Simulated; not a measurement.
# Band structure of SrZrO₃

SrZrO₃ in the tetragonal space group P4mm, a = 4.111 Å and c = 4.193 Å. The plot shows bands calculated with the r²SCAN functional (a plane-wave cutoff of 600 eV and 6 × 6 × 6 k-points). Dots are the computed points. Zero is the top of the valence band.

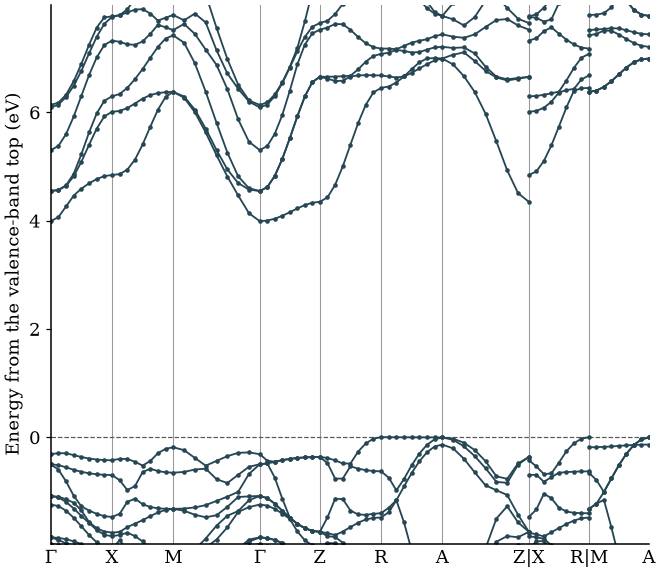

## Questions

1. Where on the path is the highest filled state?
2. Where is the bottom of the conduction band?
3. Is the gap on this path direct, and how large is it?

## Answers

1. At R.
2. At Γ.
3. Indirect, 3.99 eV; the smallest vertical gap is 4.30 eV.

Whether SrZrO₃ takes this structure at room conditions isn't tested here.

Run time: 15 s on 4 threads of Intel Xeon Platinum 8375C at 2.90GHz (Ice Lake), shared host (SCF, dense-mesh levels and bands, from a saved state, r2SCAN, SrZrO3, 5 atoms, k-mesh 6×6×6, cutoff 600 eV, dense mesh 10×10×10). The earlier runs whose files it reads are not counted.
